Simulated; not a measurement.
# CH₃AlOS: one molecule under many settings

How do the results and run time of CH₃AlOS respond when the settings are drawn wide?

Computed with an electronic-structure code, Gaussian basis. Level: the settings change from run to run.

## (1) The relaxed structure

The structure was relaxed beforehand with PBE0-D4 in a triple-zeta def2 set.

SMILES `[AlH2][O]C=S`, 7 atoms, charge 0, spin multiplicity 1.

Atoms are counted from 1 here; the program's logs count them from 0.

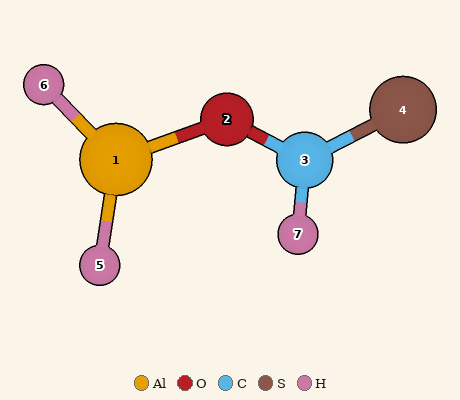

The structure; aluminium amber, oxygen red, carbon blue, sulfur brown, hydrogen pink; atoms are numbered from 1 in the order of the file.

## (2) CAM-B3LYP/cc-pVTZ-DK

Set apart from the defaults: atoms shaken by 0.15 Å, a grid of angular degree 23.

Input file in.yaml:

```yaml
crystal:
  periodic: [false, false, false]
  atoms:
    - {symbol: Al, position_ang: [-0.987153, 1.143769, 0.333912]}
    - {symbol: O, position_ang: [0.437666, 0.000583, 0.455418]}
    - {symbol: C, position_ang: [0.818358, -0.964815, -0.416362]}
    - {symbol: S, position_ang: [2.312227, -1.694604, -0.327127]}
    - {symbol: H, position_ang: [-2.186805, 0.849572, -0.591040]}
    - {symbol: H, position_ang: [-0.878237, 2.001873, 1.764050]}
    - {symbol: H, position_ang: [0.306633, -0.868081, -1.160260]}
basis:
  gaussian: {orbitals: cc-pVTZ-DK, final_grid: {core_spheres: 8, valence_spheres: 7, degree: 23}}
hamiltonian: {xc: {name: CAM-B3LYP}}
output: {forces: true}
```

Started as:

```bash
> dft run in.yaml --threads 2 --pin off --events-out ev --progress --plain --max-ram 4352MiB
```

Standard output, cut to the lines that bear on the results:

```text
Functional definition: CAM-B3LYP
  name "CAM-B3LYP"
  cite "Yanai, Tew & Handy, Chem. Phys. Lett. 393, 51 (2004) doi:10.1016/j.cplett.2004.06.011"
  cite "Iikura, Tsuneda, Yanai & Hirao, J. Chem. Phys. 115, 3540 (2001) doi:10.1063/1.1383587"
  cite "Becke, Phys. Rev. A 38, 3098 (1988) doi:10.1103/PhysRevA.38.3098"
  cite "Lee, Yang & Parr, Phys. Rev. B 37, 785 (1988) doi:10.1103/PhysRevB.37.785"
  cite "Vosko, Wilk & Nusair, Can. J. Phys. 58, 1200 (1980) doi:10.1139/p80-159"
[...]
  # Exact exchange under (alpha + beta erf(omega r))/r, Becke's under what is left of 1/r.
[...]
1082 factors; their error is unknown
247 factors; integrals over basis functions are off by at most 2.7e-5 eV
[...]
mean field -20608.62141529 eV, -757.3528679866 hartree, gradient 3.0e-5 eV, S^2 0.000000; 0 other end points of the search recorded, 0 dependent functions left out
[...]
reference -20608.62156546 eV, -757.3528735053 hartree; 23, 23 occupied and 147, 147 virtual orbitals, 1082 factors
Total energy: -20608.62156546 eV, -757.3528735053 hartree
Relativity: scalar
Atom 0 at    -0.987153     1.143769     0.333912 Å, force     1.549323    -0.794705     2.385227 eV/Å
Atom 1 at     0.437666     0.000583     0.455418 Å, force    -1.133894    -0.078371    -0.521573 eV/Å
Atom 2 at     0.818358    -0.964815    -0.416362 Å, force     7.787476     1.228526     8.826088 eV/Å
Atom 3 at     2.312227    -1.694604    -0.327127 Å, force    -2.021391     0.259683    -0.069604 eV/Å
Atom 4 at    -2.186805     0.849572    -0.591040 Å, force    -0.081035     0.087153    -0.461843 eV/Å
Atom 5 at    -0.878237     2.001873     1.764050 Å, force    -0.209577    -0.302726    -1.315551 eV/Å
Atom 6 at     0.306633    -0.868081    -1.160260 Å, force    -5.890901    -0.399560    -8.842744 eV/Å
Dipole moment:    -0.755802     0.587042    -0.287190 e Å
```

It took 1.4 s on 2 threads of AMD EPYC 9R45, shared host; peak memory 0.42 GiB.

Largest force 11.834 eV/Å, dipole 4.80 D.

## (3) CAM-B3LYP/def2-SVP

This run has density fitting with cc-pVTZ-jkfit.

Input file in.yaml:

```yaml
crystal:
  periodic: [false, false, false]
  atoms:
    - {symbol: Al, position_ang: [-0.860779, 1.005277, 0.528724]}
    - {symbol: O, position_ang: [0.513727, -0.030710, 0.408244]}
    - {symbol: C, position_ang: [0.862273, -0.954882, -0.466531]}
    - {symbol: S, position_ang: [2.214596, -1.829728, -0.401029]}
    - {symbol: H, position_ang: [-1.953414, 0.869336, -0.600464]}
    - {symbol: H, position_ang: [-0.855593, 1.970628, 1.765574]}
    - {symbol: H, position_ang: [0.140491, -1.098022, -1.280218]}
basis:
  gaussian: {orbitals: def2-SVP, fitting: {mean_field: cc-pVTZ-jkfit}}
hamiltonian: {xc: {name: CAM-B3LYP}}
```

Same command.

Standard output, cut to the lines that bear on the results:

```text
Functional definition: CAM-B3LYP
  name "CAM-B3LYP"
  cite "Yanai, Tew & Handy, Chem. Phys. Lett. 393, 51 (2004) doi:10.1016/j.cplett.2004.06.011"
  cite "Iikura, Tsuneda, Yanai & Hirao, J. Chem. Phys. 115, 3540 (2001) doi:10.1063/1.1383587"
  cite "Becke, Phys. Rev. A 38, 3098 (1988) doi:10.1103/PhysRevA.38.3098"
  cite "Lee, Yang & Parr, Phys. Rev. B 37, 785 (1988) doi:10.1103/PhysRevB.37.785"
  cite "Vosko, Wilk & Nusair, Can. J. Phys. 58, 1200 (1980) doi:10.1139/p80-159"
[...]
  # Exact exchange under (alpha + beta erf(omega r))/r, Becke's under what is left of 1/r.
[...]
490 factors; integrals over basis functions are off by at most 1.4e-1 eV
490 factors; integrals over basis functions are off by at most 1.2e-6 eV
[...]
mean field -20556.64112335 eV, -755.4426274913 hartree, gradient 5.8e-5 eV, S^2 0.000000; 0 other end points of the search recorded, 0 dependent functions left out
reference -20556.64124027 eV, -755.4426317880 hartree; 23, 23 occupied and 56, 56 virtual orbitals, 490 factors
Total energy: -20556.64124027 eV, -755.4426317880 hartree
```

Wall time 0.4 s (2 threads of AMD EPYC 9R45, shared host).

## (4) B97M-V/ANO-RCC-VTZP

Set apart from the defaults: a grid of angular degree 47, high accuracy.

in.yaml: that of step 3 with these lines changed.

```diff
@@ -11,3 +11,5 @@
 basis:
-  gaussian: {orbitals: def2-SVP, fitting: {mean_field: cc-pVTZ-jkfit}}
-hamiltonian: {xc: {name: CAM-B3LYP}}
+  gaussian: {orbitals: ANO-RCC-VTZP, final_grid: {core_spheres: 20, valence_spheres: 16, degree: 47}}
+hamiltonian: {xc: {name: B97M-V}}
+accuracy: high
+output: {forces: true}
```

The command is unchanged.

Standard output, cut to the lines that bear on the results:

```text
Functional definition: B97M-V
  name "B97M-V"
  cite "Mardirossian & Head-Gordon, J. Chem. Phys. 142, 074111 (2015) doi:10.1063/1.4907719"
  cite "Becke, J. Chem. Phys. 107, 8554 (1997) doi:10.1063/1.475007"
  cite "Vydrov & Van Voorhis, J. Chem. Phys. 133, 244103 (2010) doi:10.1063/1.3521275"
  # Of w^i u^j: cxij and so on, Table III.
[...]
  gx(w, u) = cx00 + cx01*u + cx02*u^2 + (cx10 + cx11*u)*w
  gss(w, u) = css00 + css02*u^2 + css10*w + (css32*w^3 + css42*w^4)*u^2
  gos(w, u) = cos00 + cos01*u + cos03*u^3 + cos10*w + cos32*w^3*u^2
[...]
      + integral(e_c_pw_mod_opposite_spin*gos(b97_w_opposite, b97_u_opposite)) + vv10(b, c)
3164 factors; integrals over basis functions are off by at most 3.4e-9 eV
[...]
mean field -20606.10720365 eV, -757.2604724128 hartree, gradient 2.6e-8 eV, S^2 0.000000; 0 other end points of the search recorded, 0 dependent functions left out
[...]
reference -20606.10721278 eV, -757.2604727486 hartree; 23, 23 occupied and 147, 147 virtual orbitals, 3164 factors
Total energy: -20606.10721278 eV, -757.2604727486 hartree
Relativity: scalar
Atom 0 at    -0.860779     1.005277     0.528724 Å, force    -0.093472     0.059672    -0.005792 eV/Å
Atom 1 at     0.513727    -0.030710     0.408244 Å, force     0.007124     0.033389     0.049220 eV/Å
Atom 2 at     0.862273    -0.954882    -0.466531 Å, force    -0.158997    -0.040658    -0.191739 eV/Å
Atom 3 at     2.214596    -1.829728    -0.401029 Å, force     0.040435    -0.006412     0.027405 eV/Å
Atom 4 at    -1.953414     0.869336    -0.600464 Å, force     0.106131     0.020803     0.119475 eV/Å
Atom 5 at    -0.855593     1.970628     1.765574 Å, force     0.004019    -0.113729    -0.141612 eV/Å
Atom 6 at     0.140491    -1.098022    -1.280218 Å, force     0.094759     0.046934     0.143043 eV/Å
Dipole moment:    -0.627053     0.427863    -0.002049 e Å
```

It took 62 s on 2 threads of AMD EPYC 9R45, shared host; peak memory 0.84 GiB.

Largest force 0.252 eV/Å, dipole 3.65 D.

## (5) B97/ANO-RCC-VTZP

This run has density fitting with cc-pVTZ-jkfit.

in.yaml: that of step 4 with these lines changed.

```diff
@@ -11,5 +11,3 @@
 basis:
-  gaussian: {orbitals: ANO-RCC-VTZP, final_grid: {core_spheres: 20, valence_spheres: 16, degree: 47}}
-hamiltonian: {xc: {name: B97M-V}}
-accuracy: high
-output: {forces: true}
+  gaussian: {orbitals: ANO-RCC-VTZP, fitting: {mean_field: cc-pVTZ-jkfit}}
+hamiltonian: {xc: {name: B97}}
```

The command is unchanged.

Standard output, cut to the lines that bear on the results:

```text
Functional definition: B97
  name "B97"
  cite "Becke, J. Chem. Phys. 107, 8554 (1997) doi:10.1063/1.475007"
[...]
      + integral(e_c_pw_opposite_spin*poly(b97_u_opposite, cos0, cos1, cos2))
490 factors; integrals over basis functions are off by at most 1.2e0 eV
[...]
mean field -20607.85356796 eV, -757.3246501178 hartree, gradient 3.7e-5 eV, S^2 0.000000; 0 other end points of the search recorded, 0 dependent functions left out
reference -20607.85360623 eV, -757.3246515240 hartree; 23, 23 occupied and 147, 147 virtual orbitals, 490 factors
Total energy: -20607.85360623 eV, -757.3246515240 hartree
Relativity: scalar
```

Run time: 2.5 s. Hardware: 2 threads of AMD EPYC 9R45, shared host.

## (6) r2SCAN0/pcseg-2

Options: D4 dispersion.

in.yaml: that of step 5 with these lines changed.

```diff
@@ -11,3 +11,4 @@
 basis:
-  gaussian: {orbitals: ANO-RCC-VTZP, fitting: {mean_field: cc-pVTZ-jkfit}}
-hamiltonian: {xc: {name: B97}}
+  gaussian: {orbitals: pcseg-2}
+hamiltonian: {xc: {name: r2SCAN0}, dispersion: d4}
+output: {forces: true}
```

Same command.

Standard output, cut to the lines that bear on the results:

```text
Functional definition: r2SCAN0
  name "r2SCAN0"
  cite "Bursch, Neugebauer, Ehlert & Grimme, J. Chem. Phys. 156, 134105 (2022) doi:10.1063/5.0086040"
  cite "Furness, Kaplan, Ning, Perdew & Sun, J. Phys. Chem. Lett. 11, 8208 (2020) doi:10.1021/acs.jpclett.0c02405"
  cite "Furness, Kaplan, Ning, Perdew & Sun, J. Phys. Chem. Lett. 11, 9248 (2020) doi:10.1021/acs.jpclett.0c03077"
  parent r2scan
[...]
1023 factors; their error is unknown
[...]
mean field -20563.57184851 eV, -755.6973269432 hartree, gradient 4.0e-5 eV, S^2 0.000000; 0 other end points of the search recorded, 0 dependent functions left out
[...]
reference -20563.57186030 eV, -755.6973273764 hartree; 23, 23 occupied and 147, 147 virtual orbitals, 1023 factors
Total energy: -20563.61161475 eV, -755.6987883254 hartree
Atom 0 at    -0.860779     1.005277     0.528724 Å, force     0.112289    -0.054061     0.028926 eV/Å
Atom 1 at     0.513727    -0.030710     0.408244 Å, force    -0.161336    -0.040048    -0.191771 eV/Å
Atom 2 at     0.862273    -0.954882    -0.466531 Å, force    -0.028655     0.045868     0.032580 eV/Å
Atom 3 at     2.214596    -1.829728    -0.401029 Å, force    -0.128445     0.081864    -0.007536 eV/Å
Atom 4 at    -1.953414     0.869336    -0.600464 Å, force     0.099661     0.007033     0.096248 eV/Å
Atom 5 at    -0.855593     1.970628     1.765574 Å, force    -0.013616    -0.081110    -0.115385 eV/Å
Atom 6 at     0.140491    -1.098022    -1.280218 Å, force     0.120102     0.040454     0.156936 eV/Å
Dipole moment:    -0.695888     0.462345    -0.018218 e Å
```

Wall time 1.7 s (2 threads of AMD EPYC 9R45, shared host).

Largest force 0.254 eV/Å, dipole 4.01 D.

## (7) PBEsol/cc-pVTZ

Set apart from the defaults: the search for lower states set to light.

in.yaml: that of step 6 with these lines changed.

```diff
@@ -11,4 +11,4 @@
 basis:
-  gaussian: {orbitals: pcseg-2}
-hamiltonian: {xc: {name: r2SCAN0}, dispersion: d4}
-output: {forces: true}
+  gaussian: {orbitals: cc-pVTZ}
+hamiltonian: {xc: {name: PBEsol}}
+scf: {lower_state_search: light}
```

Same command.

Standard output:

```text
Functional definition: PBEsol
  name "PBEsol"
  cite "Perdew et al., Phys. Rev. Lett. 100, 136406 (2008) doi:10.1103/PhysRevLett.100.136406"
  cite "Perdew, Burke & Ernzerhof, Phys. Rev. Lett. 77, 3865 (1996) doi:10.1103/PhysRevLett.77.3865"
  parent pbesol
  exchange = pbesol_x
  correlation = pbesol_c
1052 factors; their error is unknown
mean field evaluation 1: about -20505.3036 eV, gradient 6.4e1 eV
mean field evaluation 2: about -20414.0395 eV, gradient 1.7e2 eV
mean field evaluation 4: about -20511.9433 eV, gradient 2.6e1 eV
mean field evaluation 8: about -20513.5146 eV, gradient 1.4e-1 eV
mean field evaluation 16: about -20513.4883 eV, gradient 2.1e-4 eV
mean field -20513.48831065 eV, -753.8567908745 hartree, gradient 5.0e-5 eV, S^2 0.000000; 0 other end points of the search recorded, 0 dependent functions left out
reference -20513.48835587 eV, -753.8567925364 hartree; 23, 23 occupied and 147, 147 virtual orbitals, 1052 factors
Total energy: -20513.48835587 eV, -753.8567925364 hartree
```

Wall time 0.7 s (2 threads of AMD EPYC 9R45, shared host).

## (8) LC-wPBE/def2-TZVP

Set apart from the defaults: charge +1, multiplicity 2, the search for lower states set to off.

in.yaml: that of step 7 with these lines changed.

```diff
@@ -11,4 +11,7 @@
 basis:
-  gaussian: {orbitals: cc-pVTZ}
-hamiltonian: {xc: {name: PBEsol}}
-scf: {lower_state_search: light}
+  gaussian: {orbitals: def2-TZVP}
+total_charge: 1
+magnetization: {spin_polarized: true, initial_magnetization: 1}
+hamiltonian: {xc: {name: LC-wPBE}}
+scf: {lower_state_search: off}
+output: {forces: true}
```

Launched as before.

Standard output, cut to the lines that bear on the results:

```text
Functional definition: LC-wPBE
  name "LC-wPBE"
  cite "Vydrov & Scuseria, J. Chem. Phys. 125, 234109 (2006) doi:10.1063/1.2409292"
  cite "Heyd & Scuseria, J. Chem. Phys. 120, 7274 (2004) doi:10.1063/1.1668634"
  cite "Ernzerhof & Perdew, J. Chem. Phys. 109, 3313 (1998) doi:10.1063/1.476928"
  cite "Perdew, Burke & Ernzerhof, Phys. Rev. Lett. 77, 3865 (1996) doi:10.1103/PhysRevLett.77.3865"
  parent pbe
[...]
983 factors; their error is unknown
329 factors; integrals over basis functions are off by at most 2.5e-5 eV
[...]
mean field -20550.92650641 eV, -755.2326191923 hartree, gradient 4.7e-6 eV, S^2 0.759884; 0 other end points of the search recorded, 0 dependent functions left out
[...]
reference -20550.92650642 eV, -755.2326191926 hartree; 23, 22 occupied and 131, 132 virtual orbitals, 983 factors
Total energy: -20550.92650642 eV, -755.2326191926 hartree
Atom 0 at    -0.860779     1.005277     0.528724 Å, force    -1.697699     1.460997     0.380142 eV/Å
Atom 1 at     0.513727    -0.030710     0.408244 Å, force     2.225235    -2.944887    -1.812713 eV/Å
Atom 2 at     0.862273    -0.954882    -0.466531 Å, force    -2.000193     2.743760     1.752427 eV/Å
Atom 3 at     2.214596    -1.829728    -0.401029 Å, force     0.673936    -0.425093     0.046789 eV/Å
Atom 4 at    -1.953414     0.869336    -0.600464 Å, force     0.345677    -0.226489     0.013299 eV/Å
Atom 5 at    -0.855593     1.970628     1.765574 Å, force     0.176882    -0.237643    -0.148602 eV/Å
Atom 6 at     0.140491    -1.098022    -1.280218 Å, force     0.276162    -0.370645    -0.231343 eV/Å
Dipole moment:     0.103482    -0.320662    -0.318745 e Å
Checks for a lower state left out: stability, starts, cluster_reference, orbital_swaps, neighbouring_geometries, increment
```

Run time: 1.4 s. Hardware: 2 threads of AMD EPYC 9R45, shared host.

Largest force 4.112 eV/Å, ⟨S²⟩ 0.760.

## (9) BLYP/def2-SVP

This run has atoms shaken by 0.08 Å, finite nuclei.

Input file in.yaml:

```yaml
crystal:
  periodic: [false, false, false]
  atoms:
    - {symbol: Al, position_ang: [-0.780991, 1.023073, 0.514392]}
    - {symbol: O, position_ang: [0.428413, -0.060088, 0.442952]}
    - {symbol: C, position_ang: [0.797137, -0.963281, -0.331489]}
    - {symbol: S, position_ang: [2.172817, -1.892003, -0.391999]}
    - {symbol: H, position_ang: [-1.915389, 0.794202, -0.644412]}
    - {symbol: H, position_ang: [-0.856355, 1.983640, 1.670416]}
    - {symbol: H, position_ang: [0.205231, -1.134821, -1.338320]}
basis:
  gaussian: {orbitals: def2-SVP, nuclear_model: gaussian}
hamiltonian: {xc: {name: BLYP}}
output: {forces: true}
```

The command is unchanged.

Standard output, cut to the lines that bear on the results:

```text
Functional definition: BLYP
  name "BLYP"
  cite "Becke, Phys. Rev. A 38, 3098 (1988) doi:10.1103/PhysRevA.38.3098"
  cite "Lee, Yang & Parr, Phys. Rev. B 37, 785 (1988) doi:10.1103/PhysRevB.37.785"
[...]
873 factors; their error is unknown
[...]
mean field -20556.12160550 eV, -755.4235355626 hartree, gradient 6.2e-5 eV, S^2 0.000000; 0 other end points of the search recorded, 0 dependent functions left out
[...]
reference -20556.12192578 eV, -755.4235473324 hartree; 23, 23 occupied and 56, 56 virtual orbitals, 873 factors
Total energy: -20556.12192578 eV, -755.4235473324 hartree
Atom 0 at    -0.780991     1.023073     0.514392 Å, force    -3.780912     1.832257    -0.975000 eV/Å
Atom 1 at     0.428413    -0.060088     0.442952 Å, force     1.730486     0.504869     2.884002 eV/Å
Atom 2 at     0.797137    -0.963281    -0.331489 Å, force     1.619263    -4.088879    -5.559968 eV/Å
Atom 3 at     2.172817    -1.892003    -0.391999 Å, force     0.003459     0.213780     0.841121 eV/Å
Atom 4 at    -1.915389     0.794202    -0.644412 Å, force     0.392302     0.226124     0.372674 eV/Å
Atom 5 at    -0.856355     1.983640     1.670416 Å, force     0.090499     0.764340     0.869727 eV/Å
Atom 6 at     0.205231    -1.134821    -1.338320 Å, force    -0.055097     0.547509     1.567443 eV/Å
Dipole moment:    -0.475063     0.492237     0.053497 e Å
```

It took 0.45 s on 2 threads of AMD EPYC 9R45, shared host.

Largest force 7.089 eV/Å, dipole 3.30 D.

## (10) SVWN5/def2-TZVP

Input file in.yaml:

```yaml
crystal:
  periodic: [false, false, false]
  atoms:
    - {symbol: Al, position_ang: [-0.860779, 1.005277, 0.528724]}
    - {symbol: O, position_ang: [0.513727, -0.030710, 0.408244]}
    - {symbol: C, position_ang: [0.862273, -0.954882, -0.466531]}
    - {symbol: S, position_ang: [2.214596, -1.829728, -0.401029]}
    - {symbol: H, position_ang: [-1.953414, 0.869336, -0.600464]}
    - {symbol: H, position_ang: [-0.855593, 1.970628, 1.765574]}
    - {symbol: H, position_ang: [0.140491, -1.098022, -1.280218]}
basis:
  gaussian: {orbitals: def2-TZVP}
hamiltonian: {xc: {name: SVWN5}}
```

Same command.

Standard output:

```text
Functional definition: SVWN5
  name "SVWN5"
  cite "Dirac, Proc. Camb. Phil. Soc. 26, 376 (1930) doi:10.1017/S0305004100016108"
  cite "Slater, Phys. Rev. 81, 385 (1951) doi:10.1103/PhysRev.81.385"
  cite "Vosko, Wilk & Nusair, Can. J. Phys. 58, 1200 (1980) doi:10.1139/p80-159"
  exchange = slater_x
  correlation = vwn5_c
983 factors; their error is unknown
mean field evaluation 1: about -20467.3486 eV, gradient 6.9e1 eV
mean field evaluation 2: about -20363.2125 eV, gradient 1.9e2 eV
mean field evaluation 4: about -20475.0838 eV, gradient 3.1e1 eV
mean field evaluation 8: about -20477.2073 eV, gradient 1.5e-1 eV
mean field evaluation 16: about -20477.1948 eV, gradient 4.0e-4 eV
mean field -20477.19477207 eV, -752.5230279323 hartree, gradient 2.2e-5 eV, S^2 0.000000; 0 other end points of the search recorded, 0 dependent functions left out
reference -20477.19481297 eV, -752.5230294354 hartree; 23, 23 occupied and 131, 131 virtual orbitals, 983 factors
Total energy: -20477.19481297 eV, -752.5230294354 hartree
```

Wall time 0.4 s (2 threads of AMD EPYC 9R45, shared host).

## (11) All runs side by side

```csv
level,charge,multiplicity,geometry,functions,energy (eV),time
CAM-B3LYP/cc-pVTZ-DK,0,1,shaken,170,-20608.622,1.4 s
CAM-B3LYP/def2-SVP,0,1,relaxed,79,-20556.641,0.4 s
B97M-V/ANO-RCC-VTZP,0,1,relaxed,170,-20606.107,62 s
B97/ANO-RCC-VTZP,0,1,relaxed,170,-20607.854,2.5 s
r2SCAN0/pcseg-2,0,1,relaxed,170,-20563.612,1.7 s
PBEsol/cc-pVTZ,0,1,relaxed,170,-20513.488,0.7 s
LC-wPBE/def2-TZVP,1,2,relaxed,154,-20550.927,1.4 s
BLYP/def2-SVP,0,1,shaken,79,-20556.122,0.45 s
SVWN5/def2-TZVP,0,1,relaxed,154,-20477.195,0.4 s
```

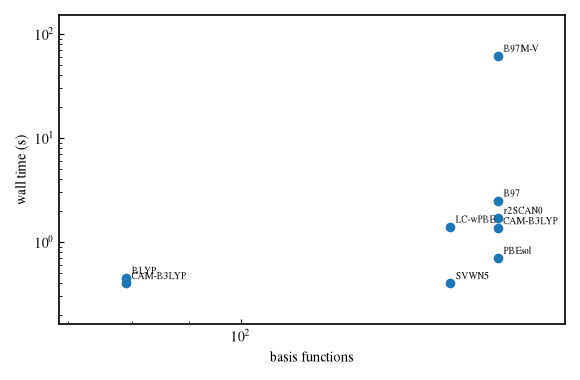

Wall time against the number of basis functions (shared host).

## (12) Summary of results

| quantity | value |
| --- | --- |
| runs | 9 |
| quickest | CAM-B3LYP/def2-SVP, 0.4 s |
| slowest | B97M-V/ANO-RCC-VTZP, 62 s |
| spread of total energies, same state and geometry | 130.7 eV |
| dipole, same state and geometry | 3.65 to 4.01 D |

**Reading.** B97M-V/ANO-RCC-VTZP took 154 times as long as CAM-B3LYP/def2-SVP. The jobs differ in tasks and options as well as level. Total energies at one charge and spin differ by 131 eV between levels, so only differences within one level mean anything. Some of these runs are scalar-relativistic and others not, which shifts the totals of all-electron atoms past neon by eV; core potentials, where a basis has them, take the core out of the total altogether. At the PBE0-D4/def2-TZVP geometry and in the same state, runs without warnings or point charges leave forces up to 0.25 eV/Å (r2SCAN0/pcseg-2), against 11.8 eV/Å where the atoms were moved.
